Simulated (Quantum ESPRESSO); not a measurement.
# RbBr: infrared lines

RbBr in the cubic space group Fm3̄m; a = 6.667 Å. The modes were computed with LDA in Quantum ESPRESSO, at the computed lattice constants. Each line is drawn with a width of 4 cm⁻¹, chosen for the plot; the lines are those of transverse modes, and the longitudinal ones of polar modes lie higher.

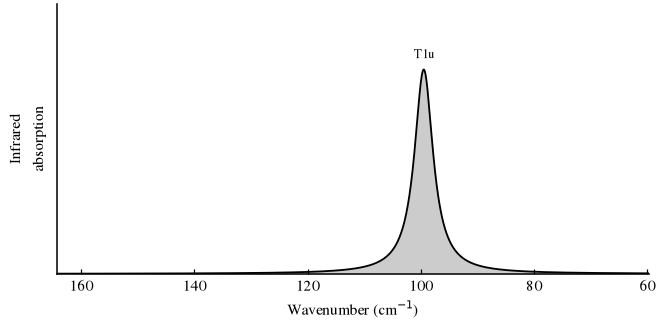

With two atoms in the primitive cell there are 3 optical modes. The two transverse ones lie at 99.5 cm⁻¹; the longitudinal one is lifted by its electric field.

Measured cost of this study's runs, whether or not they are used above (LDA, RbBr, 2 atoms, k-mesh 6×6×6, cutoff 44 Ry), on shared hosts:

| program | run | hardware | wall time |
| --- | --- | --- | --- |
| Quantum ESPRESSO's pw.x | SCF | 2 MPI ranks of Intel Xeon Platinum 8488C (Sapphire Rapids) | 4.7 s |
| Quantum ESPRESSO's ph.x | phonons by linear response | 2 MPI ranks of Intel Xeon Platinum 8488C (Sapphire Rapids) | 2.7 min |
| Quantum ESPRESSO's dynmat.x | zone-centre modes, IR and Raman | 1 thread of Intel Xeon Platinum 8488C (Sapphire Rapids) | 0.75 s |

Each time is that of one step. Some steps read the files of earlier runs, which need not all be listed here.

[This study's Quantum ESPRESSO runs used a patched development version (8.0dev).]
